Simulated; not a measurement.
# PbO₂(111): what the surface adds to the bands

A film of PbO₂ (space group Fm3̄m) with (111) faces, 18 atomic planes thick (a = 3.821 Å in the plane). Dots are coloured by the share of each state in the outer layers of the two faces and the vacuum beyond; lines join the levels by number. Taken from an LDA calculation by the program (a plane-wave cutoff of 420 eV and 12 × 12 × 1 k-points). Zero is the Fermi level.

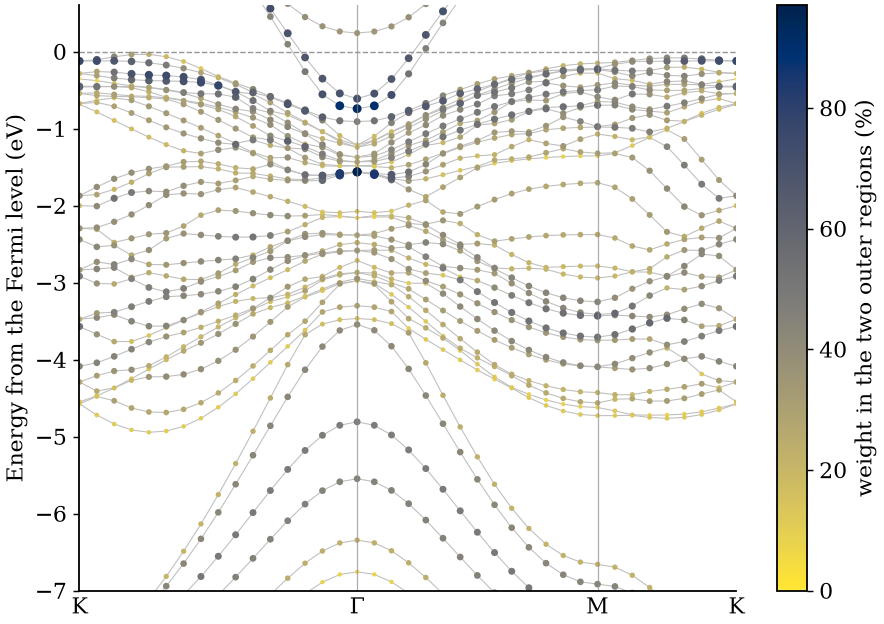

**Which states would you call surface states, and how can you tell?** Those with their weight in the outer layers and next to none in the middle, such as the level at −1.56 eV at Γ.

**Why are there so many separate lines?** The slab is 18 atomic planes thick, so each bulk band appears as a bundle of standing waves across the film.

Levels at the labelled points that keep to the outer layers:

| point | energy (eV) | weight in the two outer regions (%) | weight in the middle region (%) |
| --- | --- | --- | --- |
| Γ | −1.56 | 96 | 1 |
| Γ | −0.74 | 93 | 1 |
| K | −0.12 | 77 | 2 |
| M | −0.23 | 62 | 4 |

For comparison, half of all levels shown have more than 33 % of their weight in the outer regions and more than 23 % in the middle one.

Whether PbO₂ takes this crystal structure at room conditions isn't tested here. Spin–orbit coupling is left out. It splits the 6p states of Pb by over 1 eV, so the real states there look different.

The run (SCF, states at listed k-points and DOS, LDA, PbO2, 18 atoms, k-mesh 12×12×1, cutoff 420 eV) took 45 s on 4 threads of Arm Neoverse V1, shared host.
